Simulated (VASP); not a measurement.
# Electron bands of CaF₂, by element

CaF₂, cubic, space group Fm3̄m (No. 225), a = 5.451 Å. Calculated in VASP with the PBE functional (a plane-wave cutoff of 460 eV and 8 × 8 × 8 k-points). The size of the dots shows how much of each state lies on each element, as shares of the weight projected on atoms.

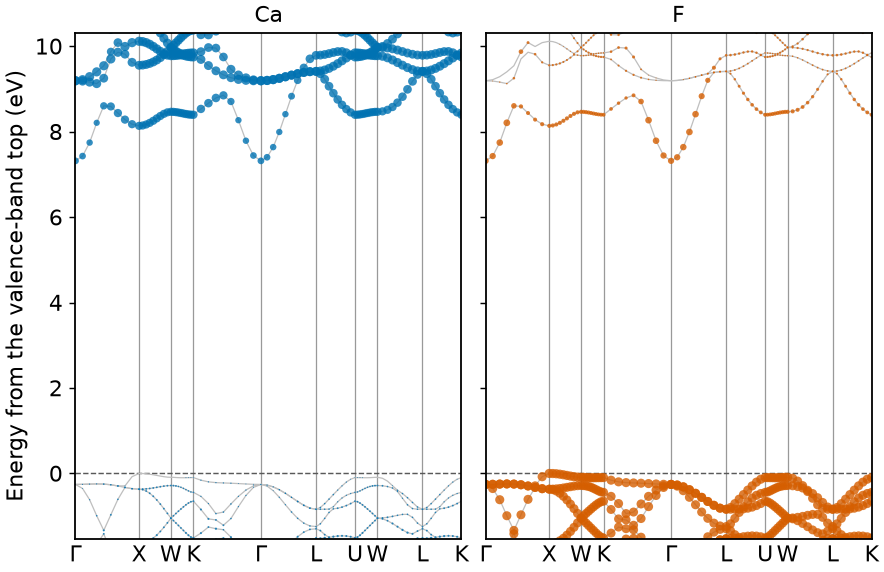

At the valence-band top, at X, nearly all of the weight lies on F. At the conduction-band bottom, at Γ, 54 % of the weight lies on Ca and 46 % on F. On the lines shown, the highest filled state is at X, the lowest empty one at Γ. That makes an indirect gap of 7.32 eV. Vertical transitions start at 7.58 eV, at Γ. Gaps from PBE tend to fall short of measured ones, often by a third or more.

Measured cost: 18 s on 4 MPI ranks of AMD EPYC 7R13 (Zen 3), shared host (VASP, SCF and bands, PBE, CaF2, 3 atoms, k-mesh 8×8×8, cutoff 460 eV).
